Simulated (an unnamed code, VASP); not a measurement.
## Te2Pt (Moncheite) in two plane-wave programs

One calculation is typed for both programs; each brings its own data sets and cutoff. How far apart do they land? The cell comes out of the VASP series on this material, whose earlier steps may have relaxed, scaled or displaced it; both programs get it as it stands.

Calculated with the unnamed code; plane waves, with VASP 6.6.1 beside it; band structure at LDA and band structure at LDA, spin-orbit coupling.

### Step 1. The structure

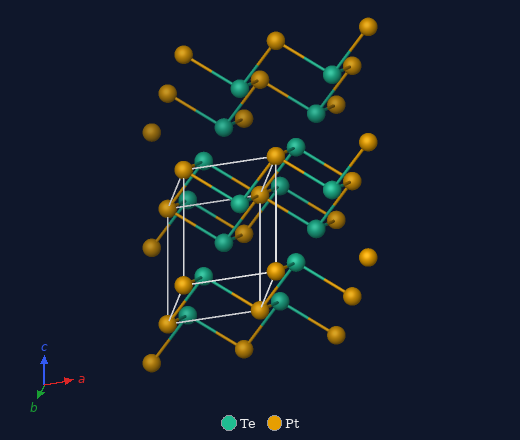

The starting structure, seen from a free direction (tellurium teal, platinum orange). 2×2×2 cells are drawn. Bonds to atoms that aren't drawn are left out. Some periodic images of atoms are drawn too.

### Step 2. VASP: band structure, LDA

The same path points are solved in both programs, so levels can be compared one by one.

Lines of VASP's logs that name or quote its potential files are left out.

Input file INCAR:

```
SYSTEM = Te2Pt
PREC = Accurate
ENCUT = 400
EDIFF = 1E-06
NELM = 100
ISMEAR = 0
SIGMA = 0.05
LREAL = .FALSE.
ALGO = Normal
GGA = CA
NBANDS = 24
LASPH = .TRUE.
LORBIT = 11
LWAVE = .FALSE.
LCHARG = .FALSE.
KPAR = 2
```

Input file POSCAR:

```
Te2Pt
1.0
    4.0172852372      0.0000000000      0.0000000000
   -2.0086426186      3.4790710697      0.0000000000
    0.0000000000      0.0000000000      5.1216661010
Te Pt
2 1
Direct
    0.3333333333      0.6666666667      0.2623624959
    0.6666666667      0.3333333333      0.7376375041
    0.0000000000      0.0000000000      0.0000000000
```

Input file KPOINTS:

```
Automatic mesh
0
Gamma
6 6 4
0 0 0
```

Input file KPOINTS_OPT:

```
Line mode
16
Line-mode
Reciprocal
  0.00000000   0.00000000   0.00000000 GAMMA
  0.50000000   0.00000000   0.00000000 M

  0.50000000   0.00000000   0.00000000 M
  0.33333333   0.33333333   0.00000000 K

  0.33333333   0.33333333   0.00000000 K
  0.00000000   0.00000000   0.00000000 GAMMA

  0.00000000   0.00000000   0.00000000 GAMMA
  0.00000000   0.00000000   0.50000000 A

  0.00000000   0.00000000   0.50000000 A
  0.50000000   0.00000000   0.50000000 L

  0.50000000   0.00000000   0.50000000 L
  0.33333333   0.33333333   0.50000000 H

  0.33333333   0.33333333   0.50000000 H
  0.00000000   0.00000000   0.50000000 A

  0.50000000   0.00000000   0.50000000 L
  0.50000000   0.00000000   0.00000000 M

  0.33333333   0.33333333   0.00000000 K
  0.33333333   0.33333333   0.50000000 H
```

PAW data sets: Te and Pt (LDA family, release 64).

The run is started by

```sh
> mpirun -np 2 vasp_std
```

Numbers of over 12 decimals in the logs are rounded to 6 here.

What it wrote:

```text
[banner, memory and clock lines left out]
running    2 mpi-ranks, on    1 nodes
 distrk:  each k-point on    1 cores,    2 groups
 distr:  one band on    1 cores,    1 groups

 POSCAR found type information on POSCAR TePt
 POSCAR found :  2 types and       3 ions
 LDA part: xc-table for (Slater(with rela. corr.)+CA(PZ))
 , standard interpolation
 POSCAR, INCAR and KPOINTS ok, starting setup
 FFT: planning ... GRIDC
 FFT: planning ... GRID_SOFT
 FFT: planning ... GRID
 WAVECAR not read
 entering main loop
       N       E                     dE             d eps       ncg     rms          rms(c)
DAV:   1     0.801130916775E+02    0.80113E+02   -0.76616E+03  1168   0.625E+02
DAV:   2    -0.133085772224E+02   -0.93422E+02   -0.88996E+02  1408   0.145E+02
DAV:   3    -0.168009662149E+02   -0.34924E+01   -0.34735E+01  1464   0.270E+01
DAV:   4    -0.168430936292E+02   -0.42127E-01   -0.42123E-01  1360   0.345E+00
DAV:   5    -0.168441172554E+02   -0.10236E-02   -0.10236E-02  1472   0.511E-01    0.138E+01
DAV:   6    -0.165264106708E+02    0.31771E+00   -0.16027E+00  1312   0.872E+00    0.853E+00
DAV:   7    -0.164236396520E+02    0.10277E+00   -0.37487E-01  1240   0.492E+00    0.392E+00
DAV:   8    -0.163837042230E+02    0.39935E-01   -0.77364E-02  1464   0.186E+00    0.772E-01
DAV:   9    -0.163830726043E+02    0.63162E-03   -0.45570E-03  1368   0.375E-01    0.408E-01
DAV:  10    -0.163829024627E+02    0.17014E-03   -0.44449E-04  1416   0.111E-01    0.768E-02
DAV:  11    -0.163828975874E+02    0.48752E-05   -0.10124E-04  1376   0.451E-02    0.292E-02
DAV:  12    -0.163828977723E+02   -0.18489E-06   -0.37927E-06  1432   0.127E-02
   1 F= -.16382898E+02 E0= -.16382490E+02  d E =-.816506E-03
 Start KPOINTS_OPT (optional k-point list driver)
k-point batch [1-24\144]
       N       E                     dE             ncg
DAV:   1     0.418740944443E+04   -0.51545E+04     1160
DAV:   2     0.193493428553E+04   -0.22525E+04     1392
DAV:   3     0.185078306202E+04   -0.84151E+02     1480
DAV:   4     0.184967141136E+04   -0.11117E+01     1320
DAV:   5     0.184964186270E+04   -0.29549E-01     1512
DAV:   6     0.184964084524E+04   -0.10175E-02     1368
DAV:   7     0.184964080873E+04   -0.36502E-04     1496
DAV:   8     0.184964080742E+04   -0.13174E-05     1056
DAV:   9     0.184964080731E+04   -0.10258E-06     1088
[...]
k-point batch [121-144\144]
       N       E                     dE             ncg
DAV:   1     0.400549084231E+04   -0.11534E+05     1168
DAV:   2     0.181048879184E+04   -0.21950E+04     1448
DAV:   3     0.173340820218E+04   -0.77081E+02     1424
DAV:   4     0.173235835909E+04   -0.10498E+01     1416
DAV:   5     0.173233072532E+04   -0.27634E-01     1488
DAV:   6     0.173232980219E+04   -0.92313E-03     1448
DAV:   7     0.173232976977E+04   -0.32416E-04     1504
DAV:   8     0.173232976866E+04   -0.11171E-05     1128
DAV:   9     0.173232976856E+04   -0.99003E-07     1120
```

From OUTCAR (step 2):

```text
ion  position               nearest neighbor table
   1  0.333  0.667  0.262-   3 2.68   3 2.68   3 2.68   2 3.36   2 3.36   2 3.36   2 3.55   2 3.55
                             2 3.55
   2  0.667  0.333  0.738-   3 2.68   3 2.68   3 2.68   1 3.36   1 3.36   1 3.36   1 3.55   1 3.55
                             1 3.55
   3  0.000  0.000  0.000-   1 2.68   2 2.68   2 2.68   1 2.68   2 2.68   1 2.68

  LATTYP: Found a hexagonal cell.
 ALAT       =     4.0172852372
 C/A-ratio  =     1.2749072567

 Subroutine GETGRP returns: Found 12 space group operations
 (whereof 12 operations were pure point group operations)

The static configuration has the point symmetry D_3d.

 Found     24 irreducible k-points:

   k-points           NKPTS =     24   k-points in BZ     NKDIM =     24   number of bands    NBANDS=     24

   dimension x,y,z NGX =    28 NGY =   28 NGZ =   36
   dimension x,y,z NGXF=    56 NGYF=   56 NGZF=   72

   ENCUT  =  400.0 eV  29.40 Ry    5.42 a.u.   6.55  6.55  8.35*2*pi/ulx,y,z

   NELECT =      22.0000    total number of electrons

 k-points in reciprocal lattice and weights: Automatic mesh
   0.00000000  0.00000000  0.00000000       0.007
   0.16666667  0.00000000  0.00000000       0.042
   0.33333333  0.00000000  0.00000000       0.042
   0.50000000 -0.00000000  0.00000000       0.021
   0.16666667  0.16666667  0.00000000       0.042
   0.33333333  0.16666667  0.00000000       0.083
   0.33333333  0.33333333  0.00000000       0.014
   0.00000000  0.00000000  0.25000000       0.014
   0.16666667  0.00000000  0.25000000       0.042
[...]
0.33333333  0.16666667  0.50000000       0.083
   0.33333333  0.33333333  0.50000000       0.014

 average (electrostatic) potential at core
       1 -87.0329       2 -87.0329       3 -65.9564

 E-fermi :   8.9378

 k-point     1 :       0.0000    0.0000    0.0000
  band No.  band energies     occupation
    ...
      6       5.0729      2.00000
      7       5.0729      2.00000
      8       6.2038      2.00000
      9       8.4302      2.00000
     10       8.4302      2.00000
     11       9.8392      0.00000
     12       9.8392      0.00000
     13      10.5344      0.00000
     14      11.4529      0.00000
     15      13.2017      0.00000
    ...

 k-point     2 :       0.1667    0.0000    0.0000
  band No.  band energies     occupation
    ...
      7       4.9474      2.00000
      8       5.7969      2.00000
      9       7.0460      2.00000
     10       7.6171      2.00000
     11       8.6114      2.00000
     12      10.4997      0.00000
     13      10.7913      0.00000
     14      12.7809      0.00000
     15      13.7499      0.00000
     16      15.3550      0.00000
    ...

 k-point     3 :       0.3333    0.0000    0.0000
  band No.  band energies     occupation
    ...
      7       4.8652      2.00000
      8       5.3466      2.00000
      9       6.3018      2.00000
     10       6.4030      2.00000
     11       7.0097      2.00000
     12       9.7880      0.00000
     13      11.2833      0.00000
     14      12.7095      0.00000
     15      14.5241      0.00000
     16      15.0310      0.00000
    ...

  Total        0.0076647      0.0076647      0.0170101      0.0000000      0.0000000     -0.0000000
  in kB        0.1715538      0.1715538      0.3807249      0.0000000      0.0000000     -0.0000000
  external PRESSURE =       0.2412775 kB  Pullay stress =       0.0000000 kB

  energy-cutoff  :      400.00
  volume of cell :       71.58
      direct lattice vectors                 reciprocal lattice vectors
     4.017285237  0.000000000  0.000000000     0.248924321  0.143716524  0.000000000
    -2.008642619  3.479071070  0.000000000     0.000000000  0.287433047  0.000000000
     0.000000000  0.000000000  5.121666101     0.000000000  0.000000000  0.195248964

 POSITION                                       TOTAL-FORCE (eV/Angst)
 -----------------------------------------------------------------------------------
     -0.00000      2.31938      1.34373         0.000000      0.000000      0.000096
      2.00864      1.15969      3.77793        -0.000000     -0.000000     -0.000096
      0.00000      0.00000      0.00000        -0.000000      0.000000      0.000000
 -----------------------------------------------------------------------------------
    total drift:                                0.000000     -0.000000     -0.000000

  FREE ENERGIE OF THE ION-ELECTRON SYSTEM (eV)
  ---------------------------------------------------
  free  energy   TOTEN  =       -16.3828977723 eV

  energy  without entropy=      -16.3820812668  energy(sigma->0) =      -16.38248952

 total charge
# of ion       s       p       d       tot
------------------------------------------
    1        1.402   1.877   0.080   3.359
    2        1.402   1.877   0.080   3.359
    3        0.683   0.652   8.117   9.452
--------------------------------------------------
tot          3.488   4.405   8.278  16.171

[... 3 further parts left out ...]
```

The run ends at a pressure of 0.02 GPa.

### Step 3. The unnamed code: band structure, LDA

The unnamed code runs on its default PAW (the set named soft_2) files.

The same cell, functional (in two slightly different forms), mesh and smearing now go to the unnamed code, which takes its cutoff from its data sets.

Input file input.yaml:

```yaml
crystal:
  lattice:
    - [4.0172852372, 0.0, 0.0]
    - [-2.0086426186, 3.4790710697, 0.0]
    - [0.0, 0.0, 5.121666101]
  atoms:
    - { symbol: Te, position: [0.3333333333, 0.6666666667, 0.2623624959] }
    - { symbol: Te, position: [0.6666666667, 0.3333333333, 0.7376375041] }
    - { symbol: Pt, position: [0.0, 0.0, 0.0] }
hamiltonian:
  xc: lda
  pseudopotentials: { kind: paw }
kpoints:
  mp_grid: { grid: [6, 6, 4] }
  band_path:
    path:
      - [0.0, 0.0, 0.0]
      - [0.13333, 0.0, 0.0]
      - [0.3, 0.0, 0.0]
      - [0.46667, 0.0, 0.0]
      - [0.46667, 0.06667, 0.0]
      - [0.41111, 0.17778, 0.0]
      - [0.35556, 0.28889, 0.0]
      - [0.28889, 0.28889, 0.0]
      - [0.17778, 0.17778, 0.0]
      - [0.06667, 0.06667, 0.0]
      - [0.0, 0.0, 0.03333]
      - [0.0, 0.0, 0.2]
      - [0.0, 0.0, 0.36667]
      - [0.0, 0.0, 0.5]
      - [0.16667, 0.0, 0.5]
      - [0.3, 0.0, 0.5]
      - [0.46667, 0.0, 0.5]
      - [0.46667, 0.06667, 0.5]
      - [0.41111, 0.17778, 0.5]
      - [0.35556, 0.28889, 0.5]
      - [0.28889, 0.28889, 0.5]
      - [0.17778, 0.17778, 0.5]
      - [0.06667, 0.06667, 0.5]
      - [0.5, 0.0, 0.46667]
      - [0.5, 0.0, 0.3]
      - [0.5, 0.0, 0.13333]
      - [0.33333, 0.33333, 0.0]
      - [0.33333, 0.33333, 0.16667]
      - [0.33333, 0.33333, 0.33333]
      - [0.33333, 0.33333, 0.5]
    npoints: 1
scf:
  occupations: { method: gaussian, width: 0.05 }
  n_extra_bands: 7
output:
  forces: true
  stress: true
  eigenvalues: true
  write_density: true
  write_potential: true
  elf: true
  volumetric_format: npy
```

The run is started by

```sh
> dft run input.yaml --threads 2 --pin off --max-ram 4608MiB --backend cpu --events-out ev --progress --plain --runs-dir out
```

What it wrote:

```text
scf.n_extra_bands = 7 over 25 filled bands (N_el = 50.0): the run solves 32 bands
Engine: dft, aarch64-unknown-linux-gnu
Pseudopotentials: kind: paw
Pseudopotential: Te, paw, valence charge 16, recommended cutoff 420 eV (normal), Te.paw
Pseudopotential: Pt, paw, valence charge 18, recommended cutoff 420 eV (normal), Pt.paw
Functional definition: SPW92
  exchange = slater_x
  correlation = pw_c
Crystal: 3 atoms, lattice volume = 71.583 Å³
Basis set: ecut = 420 eV, 1409 PW (Γ)
Bands: 32, of which v1, the nominal top of the filled ones, is band 25 counted from 1 (24 counted from 0)
Symmetry: 12 space group operations
Space group: P-3m1 (ITA 164), of the structure as read, at distance tolerance 4.2e-5 Å
k-points: 24 of 144
Non-local potential: Te, projectors of the file, l = 0: 2, l = 1: 2, l = 2: 2, l = 3: 2
Non-local potential: Pt, projectors of the file, l = 0: 3, l = 1: 2, l = 2: 2, l = 3: 1
PAW form: soft (Blöchl's): semilocal exchange-correlation on the pseudo side does not see the compensation charge
PAW frozen core: Te, regenerated for the run's functional, and the local potential with it (the file was generated under x = pbe(κ = 0.804, μ = 0.219515), c = pbe(β = 0.066725))
PAW frozen core: Pt, regenerated for the run's functional, and the local potential with it (the file was generated under x = pbe(κ = 0.804, μ = 0.219515), c = pbe(β = 0.066725))
PAW one-centre angular grid: Te, 590 points (default); XC on 64 Gauss nodes
PAW one-centre angular grid: Pt, 590 points (default); XC on 64 Gauss nodes
Initial density: superposition of atomic densities (neutral atoms: chi_scale 0, normalization atom), corrected by the library's trained network
Initial wavefunctions: pseudopotential atomic-orbital guess
Functional: x = slater, c = lda
SCF iter   1: F=—  HF=-25900.641670 eV  |F-HF|=—  |Δ(HF+E_count)|=         —  Δρ=6.42e-3  dr2=1.99e-2  ethr=1.77e-3  ⟨swp⟩=6.7  Hψ=3438  notcnv=0  defer=3
preconditioner: auto → LDOS  [insulator: Δε(μ)=0.167 eV  Ē_g=10.295 eV  σ=0.050 eV  W_gap=0.83  n_scr=22 (ndim 8)  ℏωp=20.6 eV  f_vac=0.011  D(μ)=0.60/eV (n_scr^D=2)  ε∞_Penn≈5.0  β→1.0]
SCF iter   2: F=—  HF=-25900.644315 eV  |F-HF|=—  |Δ(HF+E_count)|=   2.64e-3  Δρ=6.13e-3  dr2=3.78e-2  ethr=3.99e-5  ⟨swp⟩=2.2  Hψ=1662  notcnv=0  defer=49
preconditioner: auto → Resta (q_TF=auto, 2.570 Å⁻¹)  ε∞=5.0  [insulator: Δε(μ)=0.094 eV  Ē_g=10.322 eV  σ=0.050 eV  W_gap=0.77  n_scr=22 (ndim 8)  ℏωp=20.6 eV  f_vac=0.008  D(μ)=0.78/eV (n_scr^D=2)  ε∞_Penn≈5.0  β→0.5]
SCF iter   3: F=—  HF=-25900.634964 eV  |F-HF|=—  |Δ(HF+E_count)|=   9.35e-3  Δρ=1.35e-3  dr2=5.50e-4  ethr=3.99e-5  ⟨swp⟩=3.0  Hψ=1404  notcnv=0  defer=49
SCF iter   4: F=—  HF=-25900.634838 eV  |F-HF|=—  |Δ(HF+E_count)|=   1.25e-4  Δρ=2.86e-4  dr2=5.25e-5  ethr=1.10e-6  ⟨swp⟩=2.5  Hψ=1211  notcnv=0  defer=49
SCF iter   5: F=—  HF=-25900.634814 eV  |F-HF|=—  |Δ(HF+E_count)|=   2.46e-5  Δρ=4.55e-5  dr2=2.11e-6  ethr=1.05e-7  ⟨swp⟩=2.0  Hψ=998  notcnv=0  defer=49
SCF iter   6: F=—  HF=-25900.634813 eV  |F-HF|=—  |Δ(HF+E_count)|=   3.83e-7  Δρ=1.27e-5  dr2=1.47e-7  ethr=4.21e-9  ⟨swp⟩=2.3  Hψ=1044  notcnv=0  defer=49
SCF iter   7: F=-25900.634813 eV  HF=-25900.634813 eV  |F-HF|=4.12e-9  |Δ(HF+E_count)|=   1.35e-8  Δρ=3.88e-6  dr2=1.55e-8  ethr=2.00e-10  ⟨swp⟩=13.0  Hψ=5198  notcnv=0
SCF 1 converged in 7 iterations: F = -25900.634813 eV  dr2 = 1.55e-8
  greatest PAW one-centre occupation: 1.000 electrons in one spin orbital (limit 2), on the Pt atom at site 2 (counted from 0), in its partial waves of l = 0
NSCF: frozen V_eff on 30 k-points
SCF converged after 7 iterations
Free energy (F): -25900.634813 eV
Harris-Foulkes:  -25900.634813 eV  (|F-HF|=4.12e-9)
Internal energy: -25900.634055 eV  (E = F + TS)
E sigma→0 (E₀):  -25900.634434 eV
Entropy (-TS):   -0.000759 eV (-0.253 meV/atom)
Fermi energy:    13.943752 eV
--- Per-component energies (eV) ---
  E_band       = -691.237775
  E_kinetic    = 1005.873925
  E_local      = -4384.306865  (includes V_loc(G=0)·N_el)
  E_nonlocal   = -403.079921
  E_hartree    = 2333.593447
  E_xc         = -510.393303
  E_vxc        = -515.495145  (∫ρ·V_xc dr)
  E_paw        = -18198.523876  (= ΣΔE_a)
  E_vpaw       = -1061.416974  (= ΣTr[D̂ρ^β])
  E_aug_tail   = -0.000137  (compensation charges beyond the density's cutoff)
  E_ewald      = -5745.618517
  E_core_change = 1.821192  (= ΣΔE_core)
  E_smearing   = -0.000759  (= −TS)
  E_closure    = 0.000000  (closes the sum)
  Σ components = -25900.634813   (vs F -25900.634813, Δ=0.00e0)
--- Forces (eV/Å), atoms counted from 1 ---
  atom   1  Te    -0.00000000     0.00000000    -0.03975193
  atom   2  Te     0.00000000    -0.00000000     0.03975193
  atom   3  Pt     0.00000000    -0.00000000     0.00000000
  max |Σ_I F_I| component: 1.16e-18 eV/Å
--- Stress (GPa, compression-positive) ---
       -0.214400       0.000000       0.000000
        0.000000      -0.214400       0.000000
       -0.000000       0.000000      -0.099804
  P = ⅓ Tr σ = -0.1762 GPa (-1.762 kbar)
--- Band table (eV; the first three rows and the last of 24) ---
  k-point 0: bands = [... 21 lower, 11.2182, 13.4420, 13.4420, 14.8555, 14.8555, 15.5341, 16.4981, 18.1732, ... 3 higher]
  k-point 1: bands = [... 21 lower, 11.3021, 12.9877, 12.9877, 14.0921, 15.5377, 15.5377, 17.0705, 19.1166, ... 3 higher]
  k-point 2: bands = [... 21 lower, 11.5956, 12.5454, 12.6621, 12.6621, 16.2236, 16.2236, 18.1015, 19.0000, ... 3 higher]
  k-point 23: bands = [... 21 lower, 9.8395, 10.3916, 11.1965, 11.1965, 16.5548, 16.5548, 19.8430, 20.8041, ... 3 higher]
```

Elapsed: 4.9 s, on 2 threads of Arm Neoverse N1, shared host; peak memory 0.34 GiB; 9 s of CPU time.

The column dr2 measures how far the density is from self-consistency, as an energy; F and HF (Harris–Foulkes) agree once it is small.

### Step 4. Side by side

Known differences besides the PAW data sets themselves: the two LDA forms differ slightly; the data sets hold 50 valence electrons in the unnamed code (default PAW (the set named soft_2) files) and 22 in VASP; the cutoff is 420 eV in the unnamed code and 400 eV in VASP; the unnamed code makes its cores anew for this functional, VASP keeps those of its LDA data sets. Total energies have different zeros and are not compared.

Compared:

| quantity | unnamed code | VASP | difference |
| --- | --- | --- | --- |
| pressure (GPa) | -0.18 | 0.02 | -0.20 |

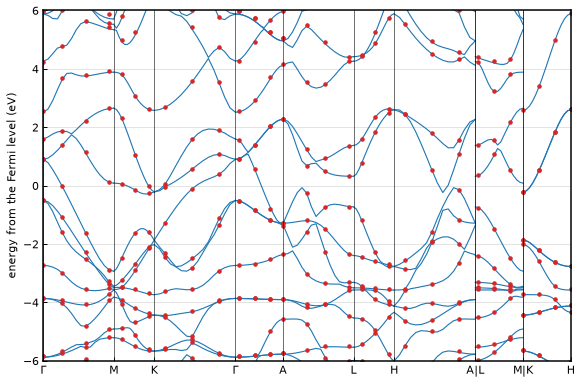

Bands from VASP (lines) and levels from the unnamed code (dots). Dots without a line are higher empty bands that the VASP plot leaves out.

At this near-relaxed geometry the largest component of a force difference is 40 meV/Å. Levels from 3 eV below to 2 eV above the Fermi level differ by 13 meV r.m.s. and 41 meV at most; each VASP level is matched to the nearest of the unnamed code, which flatters the figure a little. The unnamed code's pressure holds a Pulay correction of 0.05 GPa; VASP's holds none.

### Step 5. What moves the difference

The difference is large enough to ask for its cause, so further runs change the set-up of one program at a time, as the table lists.

```csv
run,r.m.s. force difference (meV/Å)
as above,19
"cores kept as stored, as VASP does, whose cores stay as stored",17
The unnamed code's all-electron LAPW method,18
The unnamed code's larger PAW set (cutoff 900 eV),17
norm-conserving potentials (cutoff 1143 eV),24
```

Wall times of the further runs, in the table's order: the unnamed code 4.8 s, the unnamed code 41 s, the unnamed code 15 s and the unnamed code 17 s, on 2 threads of Arm Neoverse N1, shared host.

(Part 1 of 2 ends here.)

[Lines on the potential files, build, host, timing and source positions are cut from VASP's logs without a mark.]

[Logs are printed without paths, hosts, clocks, repeated set-up lines and the standing remarks that a program may print on its own settings, such as how far it seeks lower states.]

[Hosts, paths, dates, database ids (printed as entryN), source tags and the programs' standing remarks are cut or masked in the printed files.]
